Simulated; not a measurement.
# AlCu (P-1): relaxation for a chemical potential

Wanted: AlCu (P-1) at rest, in the settings of the defect cells.

Main program and level: unnamed code; plane-wave PAW DFT, r2SCAN; relaxation of a reference phase for chemical potentials; PAW set soft_1.

## Step 1: Starting point

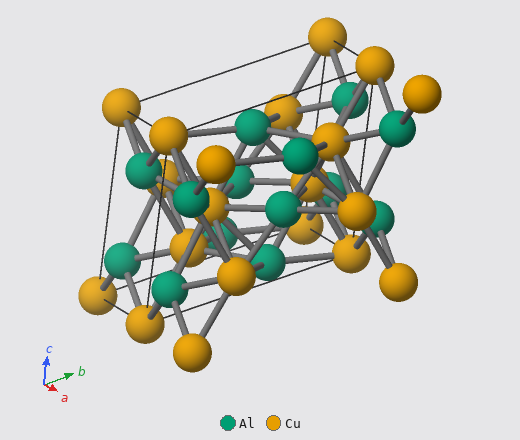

Start, viewed slightly off an axis; aluminium teal, copper orange. 2×1×1 cells are drawn. Some periodic images of atoms are drawn too.

## Step 2: Reference phase

Lattice and positions are set free, within the symmetry that the program keeps.

File r2scan/input.yaml:

```yaml
crystal:
  lattice:
    - [4.0557218, 0.0, 0.0]
    - [2.0103046, 5.9866617, 0.0]
    - [2.0213045, 2.0893196, 5.616871]
  atoms:
    - { symbol: Al, position: [0.5, 0.5, 0.5] }
    - { symbol: Al, position: [0.84514971, 0.46048356, 0.84957741] }
    - { symbol: Al, position: [0.15485029, 0.53951644, 0.15042259] }
    - { symbol: Al, position: [0.62316791, 0.99377092, 0.76059171] }
    - { symbol: Al, position: [0.37683209, 0.00622908, 0.23940829] }
    - { symbol: Cu, position: [0.0, 0.0, 0.0] }
    - { symbol: Cu, position: [0.73969721, 0.24150696, 0.27583163] }
    - { symbol: Cu, position: [0.26030279, 0.75849304, 0.72416837] }
    - { symbol: Cu, position: [0.89095358, 0.77254544, 0.44562536] }
    - { symbol: Cu, position: [0.10904642, 0.22745456, 0.55437464] }
basis:
  ecutwfc: 500
  xc_grid: 2
hamiltonian:
  xc: r2scan
  pseudopotentials: { kind: paw, paw: { folder: soft_1 } }
kpoints:
  mp_grid: { grid: [10, 7, 7] }
scf:
  occupations: { method: fermi_dirac, width: 0.05 }
  max_iter: 150
output:
  forces: true
  stress: true
relax:
  f_tol: 0.01
  max_steps: 60
  cell: {}
checkpoint:
  write: "../r2scan.run"
  compress: false
  write_wavefunctions: false
  write_every: 100000
```

Launch:

```bash
dft run input.yaml --threads 4 --pin off --max-ram 6594MiB --backend cpu --events-out ev --progress --plain --runs-dir out
```

Numbers of over 12 decimals in the logs are rounded to 6 here.

Log:

```text
[... repeated set-up lines and file paths are left out, and long positions are rounded to six places ...]
Engine: dft, aarch64-unknown-linux-gnu
Pseudopotentials: kind: paw
Pseudopotential: Al, paw, valence charge 3, recommended cutoff 500 eV (meta_gga), soft_1/Al.paw
Pseudopotential: Cu, paw, valence charge 19, recommended cutoff 500 eV (meta_gga), soft_1/Cu.paw
Functional definition: r2SCAN
  parameter k0 = 0.174
  parameter k1 = 0.065
  parameter a1 = 4.9479
  exchange = r2scan_x(k0 = k0, k1 = k1, a1 = a1)
  correlation = r2scan_c
Crystal: 10 atoms, lattice volume = 136.379 Å³
Basis set: ecut = 500 eV, 3489 PW (Γ), exchange–correlation on 60×96×96 points (8 copies of the dense FFT grid, shifted against one another)
Bands: 66, of which v1, the nominal top of the filled ones, is band 55 counted from 1 (54 counted from 0)
Symmetry: 2 space group operations
Space group: P-1 (ITA 2), of the structure as read, at distance tolerance 5.1e-5 Å
k-points: 246 of 490
Non-local potential: Al, projectors of the file, l = 0: 2, l = 1: 2, l = 2: 1
Non-local potential: Cu, projectors of the file, l = 0: 3, l = 1: 2, l = 2: 3, l = 3: 1
PAW form: soft (Blöchl's): semilocal exchange-correlation on the pseudo side does not see the compensation charge
PAW frozen core: Al, regenerated for the run's functional (the file was generated under x = pbe(κ = 0.804, μ = 0.219515), c = pbe(β = 0.066725))
PAW frozen core: Cu, regenerated for the run's functional (the file was generated under x = pbe(κ = 0.804, μ = 0.219515), c = pbe(β = 0.066725))
PAW one-centre angular grid: Al, 302 points (default); XC on 160 Gauss nodes
PAW one-centre angular grid: Cu, 590 points (default); XC on 160 Gauss nodes
Initial density: superposition of atomic densities (chi_scale 0.1, normalization cell, long waves kept (reshape's long-wave potential 0.01 eV rms))
Initial wavefunctions: pseudopotential atomic-orbital guess
Functional: x = r2scan, c = r2scan; τ floored in thin density (d = 2e-4 eV/Å³)
SCF iter   1: F=—  HF=-35868.373563 eV  |F-HF|=—  |Δ(HF+E_count)|=         —  Δρ=2.59e-1  dr2=6.36e1  dr2_τ=1.03e-1  ethr=3.10e-3  ⟨swp⟩=6.6  Hψ=63826  notcnv=0  defer=135
preconditioner: auto → Kerker (q_TF=auto, 2.632 Å⁻¹)  [metal: Δε(μ)=0.020 eV  Ē_g=6.915 eV  σ=0.050 eV  W_gap=0.10  n_scr=46 (ndim 8)  ℏωp=26.6 eV  f_vac=0.000  D(μ)=2.33/eV (n_scr^D=10)]
SCF iter   2: F=—  HF=-35867.438521 eV  |F-HF|=—  |Δ(HF+E_count)|=   9.35e-1  Δρ=1.61e-1  dr2=1.63e1  dr2_τ=5.88e-1  ethr=3.10e-3  ⟨swp⟩=4.0  Hψ=45795  notcnv=0  defer=783
SCF iter   3: F=—  HF=-35860.678174 eV  |F-HF|=—  |Δ(HF+E_count)|=    6.76e0  Δρ=3.57e-2  dr2=1.68e0  dr2_τ=4.00e-2  ethr=3.10e-3  ⟨swp⟩=4.7  Hψ=42457  notcnv=0  defer=825
SCF iter   4: F=—  HF=-35860.520887 eV  |F-HF|=—  |Δ(HF+E_count)|=   1.57e-1  Δρ=1.48e-2  dr2=2.38e-1  dr2_τ=6.22e-3  ethr=1.52e-3  ⟨swp⟩=2.7  Hψ=26597  notcnv=0  defer=833
SCF iter   5: F=—  HF=-35860.801820 eV  |F-HF|=—  |Δ(HF+E_count)|=   2.81e-1  Δρ=2.31e-2  dr2=5.15e-1  dr2_τ=3.24e-3  ethr=2.16e-4  ⟨swp⟩=2.9  Hψ=27606  notcnv=0  defer=833
SCF iter   6: F=—  HF=-35860.742198 eV  |F-HF|=—  |Δ(HF+E_count)|=   5.96e-2  Δρ=1.19e-2  dr2=1.52e-1  dr2_τ=1.47e-3  ethr=2.16e-4  ⟨swp⟩=2.0  Hψ=25395  notcnv=0  defer=840
SCF iter   7: F=—  HF=-35860.720781 eV  |F-HF|=—  |Δ(HF+E_count)|=   2.14e-2  Δρ=6.25e-3  dr2=5.47e-2  dr2_τ=3.52e-4  ethr=1.39e-4  ⟨swp⟩=2.1  Hψ=21879  notcnv=0  defer=840
SCF iter   8: F=—  HF=-35860.713106 eV  |F-HF|=—  |Δ(HF+E_count)|=   7.67e-3  Δρ=3.00e-3  dr2=7.32e-3  dr2_τ=1.76e-5  ethr=4.97e-5  ⟨swp⟩=2.0  Hψ=26066  notcnv=0  defer=840
SCF iter   9: F=—  HF=-35860.712648 eV  |F-HF|=—  |Δ(HF+E_count)|=   4.58e-4  Δρ=1.40e-3  dr2=1.69e-3  dr2_τ=1.82e-5  ethr=6.66e-6  ⟨swp⟩=2.2  Hψ=22876  notcnv=0  defer=836
SCF iter  10: F=—  HF=-35860.712347 eV  |F-HF|=—  |Δ(HF+E_count)|=   3.01e-4  Δρ=2.90e-4  dr2=9.24e-5  dr2_τ=8.91e-7  ethr=1.54e-6  ⟨swp⟩=2.0  Hψ=22397  notcnv=0  defer=836
SCF iter  11: F=—  HF=-35860.712356 eV  |F-HF|=—  |Δ(HF+E_count)|=   8.33e-6  Δρ=7.38e-5  dr2=1.12e-5  dr2_τ=6.51e-8  ethr=8.40e-8  ⟨swp⟩=2.2  Hψ=23628  notcnv=0  defer=836
SCF iter  12: F=—  HF=-35860.712359 eV  |F-HF|=—  |Δ(HF+E_count)|=   3.41e-6  Δρ=6.59e-5  dr2=6.60e-6  dr2_τ=9.09e-8  ethr=1.02e-8  ⟨swp⟩=2.0  Hψ=23741  notcnv=0  defer=836
SCF iter  13: F=—  HF=-35860.712360 eV  |F-HF|=—  |Δ(HF+E_count)|=   5.57e-7  Δρ=3.35e-5  dr2=1.25e-6  dr2_τ=1.69e-7  ethr=6.00e-9  ⟨swp⟩=2.0  Hψ=28457  notcnv=0  defer=836
SCF iter  14: F=—  HF=-35860.712359 eV  |F-HF|=—  |Δ(HF+E_count)|=   5.62e-7  Δρ=1.16e-5  dr2=1.91e-7  dr2_τ=5.56e-9  ethr=1.13e-9  ⟨swp⟩=2.0  Hψ=23364  notcnv=0  defer=836
SCF iter  15: F=—  HF=-35860.712359 eV  |F-HF|=—  |Δ(HF+E_count)|=   3.83e-8  Δρ=6.95e-6  dr2=5.73e-8  dr2_τ=2.30e-9  ethr=9.09e-11  ⟨swp⟩=4.0  Hψ=53435  notcnv=0
SCF iter  16: F=-35860.712359 eV  HF=-35860.712359 eV  |F-HF|=4.22e-8  |Δ(HF+E_count)|=   1.85e-8  Δρ=6.08e-6  dr2=3.55e-8  dr2_τ=6.12e-10  ethr=5.21e-11  ⟨swp⟩=4.0  Hψ=46573  notcnv=0
SCF 1 converged in 16 iterations: F = -35860.712359 eV  dr2 = 3.55e-8
  greatest PAW one-centre occupation: 1.001 electrons in one spin orbital (limit 2), on the Cu atom at site 9 (counted from 0), in its partial waves of l = 0
relax step   1: F+E_penalty+E_count = -35860.71235885 eV  Δ(F+E_penalty+E_count) = +0.000e0 eV  max|allowed force component| = 4.354e-2 eV/Å  Δτ_max = 0.0000 Å  P = +0.523 GPa  Ω = 136.379 Å³  (16 SCF iters, dr2 threshold 1.00e-7 eV, accepted)
[... the SCF cycles and remarks between the steps are left out from here to the last step ...]
relax step   2: F+E_penalty+E_count = -35860.71468398 eV  Δ(F+E_penalty+E_count) = -2.325e-3 eV  max|allowed force component| = 2.818e-2 eV/Å  Δτ_max = 0.0047 Å  P = +0.183 GPa  Ω = 136.752 Å³  energy of the carried Pulay correction = -7.522e-5 eV  (8 SCF iters, dr2 threshold 1.00e-6 eV, accepted)
relax step   3: F+E_penalty+E_count = -35860.71536873 eV  Δ(F+E_penalty+E_count) = -6.848e-4 eV  max|allowed force component| = 6.053e-3 eV/Å  Δτ_max = 0.0060 Å  P = -0.011 GPa  Ω = 136.984 Å³  energy of the carried Pulay correction = -1.218e-4 eV  (8 SCF iters, dr2 threshold 3.01e-7 eV, accepted)
Initial wavefunctions: pseudopotential atomic-orbital guess (no wavefunctions were taken with the density)
iter 1 solved again at ethr=1.47e-7 eV; its pass at ethr=3.10e-3 eV (dr2=1.61e-4 eV) is discarded
SCF iter   1: F=—  HF=-35860.715373 eV  |F-HF|=—  |Δ(HF+E_count)|=         —  Δρ=1.04e-4  dr2=4.99e-7  dr2_τ=7.16e-8  ethr=1.47e-7  ⟨swp⟩=3.1  Hψ=108305  notcnv=0
SCF iter   2: F=—  HF=-35860.715462 eV  |F-HF|=—  |Δ(HF+E_count)|=   8.98e-5  Δρ=5.61e-5  dr2=4.56e-7  dr2_τ=4.39e-7  ethr=4.54e-10  ⟨swp⟩=2.0  Hψ=27526  notcnv=0
SCF iter   3: F=—  HF=-35860.715489 eV  |F-HF|=—  |Δ(HF+E_count)|=   2.68e-5  Δρ=2.85e-5  dr2=3.25e-7  dr2_τ=7.86e-8  ethr=4.14e-10  ⟨swp⟩=2.0  Hψ=29784  notcnv=0
SCF iter   4: F=—  HF=-35860.715494 eV  |F-HF|=—  |Δ(HF+E_count)|=   5.19e-6  Δρ=5.71e-6  dr2=1.43e-8  dr2_τ=2.34e-9  ethr=2.95e-10  ⟨swp⟩=2.0  Hψ=24570  notcnv=0
SCF iter   5: F=—  HF=-35860.715494 eV  |F-HF|=—  |Δ(HF+E_count)|=   1.61e-7  Δρ=1.44e-6  dr2=3.59e-9  dr2_τ=1.75e-10  ethr=1.30e-11  ⟨swp⟩=2.0  Hψ=23957  notcnv=0
SCF iter   6: F=—  HF=-35860.715494 eV  |F-HF|=—  |Δ(HF+E_count)|=   6.90e-8  Δρ=2.79e-6  dr2=2.13e-9  dr2_τ=1.02e-9  ethr=3.27e-12  ⟨swp⟩=2.0  Hψ=24843  notcnv=0
SCF iter   7: F=—  HF=-35860.715494 eV  |F-HF|=—  |Δ(HF+E_count)|=   7.45e-8  Δρ=8.71e-7  dr2=6.29e-10  dr2_τ=3.21e-11  ethr=1.94e-12  ⟨swp⟩=2.0  Hψ=24868  notcnv=0
SCF iter   8: F=—  HF=-35860.715494 eV  |F-HF|=—  |Δ(HF+E_count)|=  8.00e-10  Δρ=7.62e-7  dr2=4.37e-10  dr2_τ=5.54e-12  ethr=1.00e-12  ⟨swp⟩=2.0  Hψ=23704  notcnv=0
SCF iter   9: F=-35860.715494 eV  HF=-35860.715494 eV  |F-HF|=2.47e-10  |Δ(HF+E_count)|=  2.47e-10  Δρ=1.84e-7  dr2=1.87e-11  dr2_τ=3.47e-12  ethr=1.00e-12  ⟨swp⟩=3.0  Hψ=58488  notcnv=0
SCF 4 converged in 9 iterations: F = -35860.715494 eV  dr2 = 1.87e-11
relax step   4: F+E_penalty+E_count = -35860.71549445 eV  Δ(F+E_penalty+E_count) = -1.257e-4 eV  max|allowed force component| = 6.068e-3 eV/Å  Δτ_max = 0.0000 Å  P = -0.010 GPa  Ω = 136.984 Å³  stress off target by 2.13e-2 GPa  SCF on the basis re-selected at this cell (its energy is not comparable with the rows above)  (9 SCF iters)
basis re-selected at this cell: Δ(F+E_penalty+E_count) = -1.257e-4 eV, ΔP = +0.001 GPa vs the last step (what re-selecting the basis moved, of the pressure what is left beyond the Pulay correction that the steps carried, after the strain that the cell walked [...]
SCF converged after 9 iterations
Free energy (F): -35860.715494 eV
Harris-Foulkes:  -35860.715494 eV  (|F-HF|=2.47e-10)
Internal energy: -35860.699120 eV  (E = F + TS)
E sigma→0 (E₀):  -35860.707307 eV
Entropy (-TS):   -0.016375 eV (-1.637 meV/atom)
Fermi energy:    12.103989 eV
--- Per-component energies (eV) ---
  E_band       = -2363.809231
  E_kinetic    = 1424.474783
  E_local      = -30516.765416  (includes V_loc(G=0)·N_el)
  E_nonlocal   = 4504.957336
  E_hartree    = 13359.610567
  E_xc         = -494.560243
  E_vxc        = -625.318197  (∫ρ·V_xc dr)
  E_paw        = -11511.768690  (= ΣΔE_a)
  E_vpaw       = -3908.220584  (= ΣTr[D̂ρ^β])
  E_aug_tail   = 0.002041  (compensation charges beyond the density's cutoff)
  E_vtau       = 37.840095  (kinetic-family band-sum trace: ∫τ·v_τ [+ j·A + Jᵃ·Aᵃ] dr)
  E_ewald      = -12624.843424
  E_core_change = -1.806074  (= ΣΔE_core)
  E_smearing   = -0.016375  (= −TS)
  E_closure    = 0.000000  (closes the sum)
  Σ components = -35860.715494   (vs F -35860.715494, Δ=0.00e0)
--- Forces (eV/Å), atoms counted from 1 ---
  atom   1  Al     0.00000000     0.00000000     0.00000000
  atom   2  Al     0.00013404     0.00299732    -0.00043045
  atom   3  Al    -0.00013404    -0.00299732     0.00043045
  atom   4  Al     0.00044477     0.00026754    -0.00328883
  atom   5  Al    -0.00044477    -0.00026754     0.00328883
  atom   6  Cu     0.00000000     0.00000000     0.00000000
  atom   7  Cu     0.00606759    -0.00241891    -0.00430792
  atom   8  Cu    -0.00606759     0.00241891     0.00430792
  atom   9  Cu     0.00050922    -0.00195401    -0.00241894
  atom  10  Cu    -0.00050922     0.00195401     0.00241894
  max |Σ_I F_I| component: 0.00e0 eV/Å
--- Stress (GPa, compression-positive) ---
       -0.021017       0.000485      -0.000832
        0.000485      -0.000461       0.013558
       -0.000832       0.013559      -0.008148
  P = ⅓ Tr σ = -0.0099 GPa (-0.099 kbar)
--- Relaxed structure (3 steps of the walk, 3 accepted, 1 SCFs on fresh bases) ---
  F+E_penalty+E_count = -35860.71549445 eV   max|allowed force component| = 6.068e-3 eV/Å   (the final SCF, on the basis selected at the relaxed cell)
  cell:  # Å, volume = 136.9836 Å³
    - [4.067191, 0.00395592, -0.00123638]
    - [2.021829, 5.995264, -0.018011]
    - [2.027346, 2.077285, 5.612995]
  atoms:
    - { symbol: Al, position: [0.5, 0.500000, 0.5] }
    - { symbol: Al, position: [0.844215, 0.461590, 0.850073] }
    - { symbol: Al, position: [0.155785, 0.538410, 0.149927] }
    - { symbol: Al, position: [0.622416, 0.995618, 0.759594] }
    - { symbol: Al, position: [0.377584, 0.004382, 0.240406] }
    - { symbol: Cu, position: [0.0, 0.0, 0.0] }
    - { symbol: Cu, position: [0.741915, 0.240388, 0.275518] }
    - { symbol: Cu, position: [0.258085, 0.759612, 0.724482] }
    - { symbol: Cu, position: [0.891078, 0.772282, 0.445665] }
    - { symbol: Cu, position: [0.108922, 0.227718, 0.554335] }
```

It took 6.1 min on 4 threads of Arm Neoverse V1, shared host; peak memory 2 GiB; 24 min of CPU time.

Relaxation path:

```
step  energy less that of the first step (eV)  largest force component (eV/Å)  pressure (GPa)  volume (Å³)
   1                                   0.0000                          0.0435            0.52       136.38
   2                                  -0.0023                          0.0282            0.18       136.75
   3                                  -0.0030                          0.0061           -0.01       136.98
  4*                                  -0.0031                          0.0061           -0.01       136.98
```

Relaxation steps marked * repeat the geometry before them on a plane-wave basis chosen anew for their cell, so energy and pressure can jump there.

The run keeps the 2 symmetry operations that it works with, so distortions that break them were not tested.

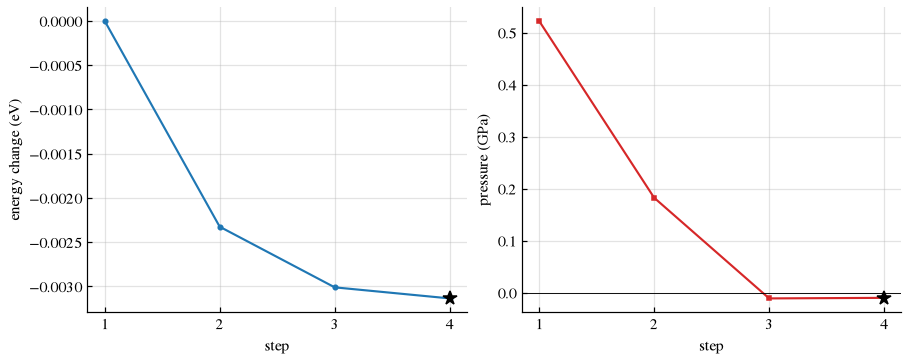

Energy and pressure along the relaxation. Stars mark steps on a basis chosen anew.

```csv
cell as run,before,after,change
a (Å),4.056,4.067,+0.3 %
b (Å),6.315,6.327,+0.2 %
c (Å),6.325,6.319,-0.1 %
α (°),65.49,65.70,+0.3 %
β (°),71.36,71.28,-0.1 %
γ (°),71.44,71.31,-0.2 %
volume (Å³/atom),13.64,13.70,+0.4 %
```

The atoms that moved most (Å, as changes of fractional coordinates times the final cell):

```
atom      dx      dy      dz  length
 Al5   0.001  -0.009   0.006   0.011
 Al4  -0.001   0.009  -0.006   0.011
 Cu7   0.006  -0.007  -0.002   0.010
 Cu8  -0.006   0.007   0.002   0.010
 Al2  -0.001   0.008   0.003   0.008
 Al3   0.001  -0.008  -0.003   0.008
```

Final coordinates:

```
Al Cu
1.0
     4.06719    0.00396   -0.00124
     2.02183    5.99526   -0.01801
     2.02735    2.07729    5.61300
Al Cu
5 5
Direct
  0.50000 0.50000 0.50000
  0.84422 0.46159 0.85007
  0.15578 0.53841 0.14993
  0.62242 0.99562 0.75959
  0.37758 0.00438 0.24041
  0.00000 0.00000 0.00000
  0.74192 0.24039 0.27552
  0.25808 0.75961 0.72448
  0.89108 0.77228 0.44567
  0.10892 0.22772 0.55433
```

This step gave:

```yaml
energy_per_atom_on_the_program_s_zero: -3586.0707 eV
```

The relaxation ends with a largest force component of 0.0061 eV/Å and a pressure of -0.01 GPa.

## Step 3: Results

- formation energy from Al (fcc) and Cu (fcc): -0.235 eV/atom
- volume per atom, start and end: 13.64 and 13.70 Å³
- cell vectors at the end, lengths: 4.067, 6.327, 6.319 Å

**Reading.** The cell grew by 0.4 % in volume. First to last step the energy falls by 0.003 eV, across changes of basis; the largest move, 0.011 Å, is that of Al5 and 1 other atom alike. The energy per atom is on the program's own zero and has a meaning only in differences between runs alike.

[Logs are printed without paths, hosts, clocks, repeated set-up lines and the standing remarks that a program may print on its own settings, such as how far it seeks lower states.]

[Elemental Th, Pa, Ac and Ra were run at their measured lattice, without relaxation.]

[Hosts, paths, dates, database ids (printed as entryN), source tags and the programs' standing remarks are cut or masked in the printed files.]
